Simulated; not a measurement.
# The crystal structure of YCI

YCI in the monoclinic space group C2/m, a = 7.327 Å, b = 3.908 Å, c = 11.352 Å and β = 93.1°. Cell and atoms were relaxed with PBE.

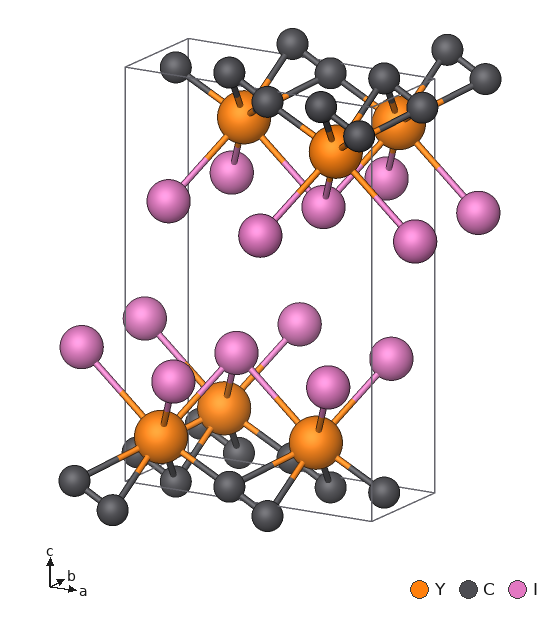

The frame is the conventional cell. Atoms beyond the cell are drawn where they complete the neighbours of those inside.

Each Y has five C and three I neighbours, 2.34–3.25 Å away. Each C is bound to one C and five Y. Each I is bound to three Y. The bonds drawn link the atoms into layers; none run from one layer to the next.

With 4 formula units in a cell of 324.6 Å³ the density is 4.66 g/cm³.

Measured cost: 4.5 min on 4 threads of Intel Xeon Platinum 8259CL at 2.50GHz (Skylake/Cascade Lake), shared host (cell relaxation, PBE, YCI, 6 atoms, k-mesh 12×12×4, cutoff 420 eV).
